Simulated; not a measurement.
## Zr2S5 (charge −1): single-point calculation

The run: single-point calculation of Zr2S5, charge −1, multiplicity 2. Method and program: UKS PBE-D4/def2-SVP.

The geometry comes from this level: PBE-D4/def2-SVPD.

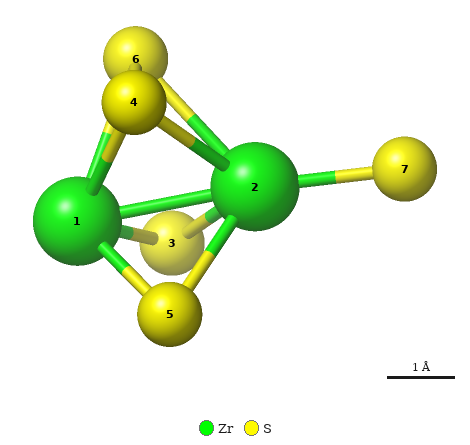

*The structure (ball-and-stick view, seen at a tilt; atoms are numbered from 1 in the order of the input). Sticks mark near contacts.*

Bond lengths as drawn: S–S 2.14 Å, S–Zr 2.28 to 2.70 Å and Zr–Zr 2.75 Å.

The input
```yaml
crystal:
  periodic: [false, false, false]
  atoms:
    - {symbol: Zr, position_ang: [-0.034433, 1.609763, 0.886561]}
    - {symbol: Zr, position_ang: [0.074144, -0.928527, -0.153305]}
    - {symbol: S, position_ang: [-1.489433, -0.110974, 1.770331]}
    - {symbol: S, position_ang: [0.711207, 1.250273, -1.610947]}
    - {symbol: S, position_ang: [1.932240, 0.245903, 1.252240]}
    - {symbol: S, position_ang: [-1.389508, 1.030941, -1.292906]}
    - {symbol: S, position_ang: [0.195793, -3.097370, -0.851974]}
basis:
  gaussian: {orbitals: def2-SVP, initial_orbitals: start.molden}
total_charge: -1
magnetization: {spin_polarized: true, initial_magnetization: 1}
hamiltonian: {xc: pbe, dispersion: d4}
output: {orbitals: {seedname: orbitals}}
```

Machine: 4 threads of Arm Neoverse N1, 23 GiB of memory available, shared host.

Launch command:
```bash
dft run in.yaml --threads 4 --pin off --events-out ev --progress --plain --max-ram 4787MiB
```

The program's output
```
Functional definition: PBE
  name "PBE"
  cite "Perdew, Burke & Ernzerhof, Phys. Rev. Lett. 77, 3865 (1996) doi:10.1103/PhysRevLett.77.3865"
  parent pbe
  parameter kappa = 0.804
  parameter beta = 0.06672455060314922
  exchange = pbe_x(kappa = kappa, mu = beta*pi^2/3)
  correlation = pbe_c(beta = beta)
1581 factors; their error is unknown
mean field evaluation 1: about -56709.1673 eV, gradient 5.2e0 eV
mean field evaluation 2: about -56709.2735 eV, gradient 1.2e-1 eV
mean field evaluation 4: about -56709.1774 eV, gradient 4.0e-4 eV
mean field evaluation 8: about -56704.9175 eV, gradient 2.5e1 eV
mean field evaluation 16: about -56709.2734 eV, gradient 2.8e-1 eV
mean field evaluation 32: about -56707.6413 eV, gradient 6.6e0 eV
mean field evaluation 64: about -56708.5022 eV, gradient 2.2e0 eV
mean field -56709.17742700 eV, -2084.0238315812 hartree, gradient 2.3e-5 eV, S^2 0.752865; 5 other end points of the search recorded, 0 dependent functions left out
reference -56709.17748820 eV, -2084.0238338302 hartree; 53, 52 occupied and 99, 100 virtual orbitals, 1581 factors
Total energy: -56709.70034332 eV, -2084.0430484015 hartree
```

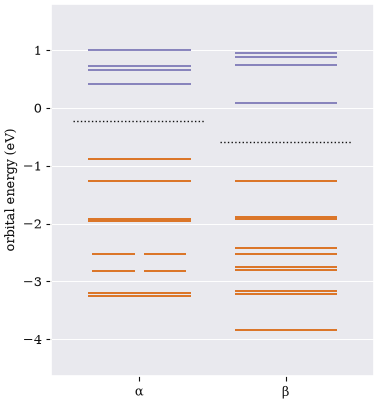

*Orbital energies near the frontier for α and β spins; the dotted line parts filled from empty levels, and levels within 0.02 eV of each other stand side by side.*

α: highest filled −0.88 eV, lowest empty 0.41 eV, 1.29 eV apart; β: highest filled −1.27 eV, lowest empty 0.08 eV, 1.35 eV apart.

Results in brief

- outcome: converged
- total energy: −56709.7003 eV
- mean-field energy: −56709.1775 eV
- dispersion energy: −0.5229 eV
- ⟨S²⟩: 0.753
- SCF solution under orbital rotations: stable
- HOMO (either spin): −0.88 eV
- LUMO (either spin): 0.08 eV
- wall time: 28 s (CPU time 1.8 min)
- peak memory: 0.41 GiB
